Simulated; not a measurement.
Consider BN.

```
CELL_PARAMETERS angstrom
1.81208 -1.81208 0.00000
1.81208 0.00000 -1.81208
7.24832 7.24832 7.24832
ATOMIC_POSITIONS crystal
B 0.00000 0.00000 0.50000
B 0.33333 0.33333 0.33333
B 0.66667 0.66667 0.66667
B 0.00000 0.00000 0.00000
B 0.33333 0.33333 0.83333
B 0.66667 0.66667 0.16667
N 0.66667 0.66667 0.54167
N 0.00000 0.00000 0.37500
N 0.33333 0.33333 0.70833
N 0.66667 0.66667 0.04167
N 0.00000 0.00000 0.87500
N 0.33333 0.33333 0.20833
```

Space group F-43m; a structure from a database of computed crystals, not necessarily the ambient phase; PAW files of the earlier set (soft_1).

Theory: DFT PBE, scalar-relativistic, plane waves, PAW.

> Predict the valence pseudo-density and electron localisation function between the atoms.

B–N (1.57 Å): the density is about 1.4 e/Å³ at the midpoint; the ELF peaks at about 0.95 between the atoms (a polar covalent bond).

> Metal or insulator at this level of theory?

It is gapped, with a Kohn–Sham gap of 4.5 eV on the k-point mesh (the band edges may lie off the mesh, which would make the gap smaller).

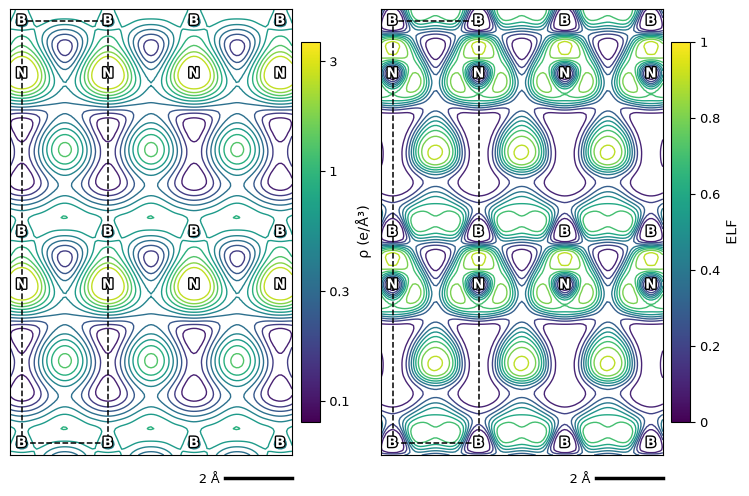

Computed valence pseudo-density and electron localisation function on the (100) plane of the calculation cell, in this order. Atoms just off the plane (B, 0.7 Å away and N, 0.7 Å away) can leave unmarked features too.

In a PAW calculation such maps are meaningful between the atoms, not at the nuclei.

Cost: the PBE single point behind this (12 atoms in its input) took 12 s on 2 threads of Arm Neoverse N1, with a peak memory of 0.34 GiB. Command: `dft run input.yaml --threads 2 --pin off --max-ram 4096MiB --backend cpu --events-out ev --progress --plain --runs-dir out`. The host was shared with other jobs. The program was a development build.
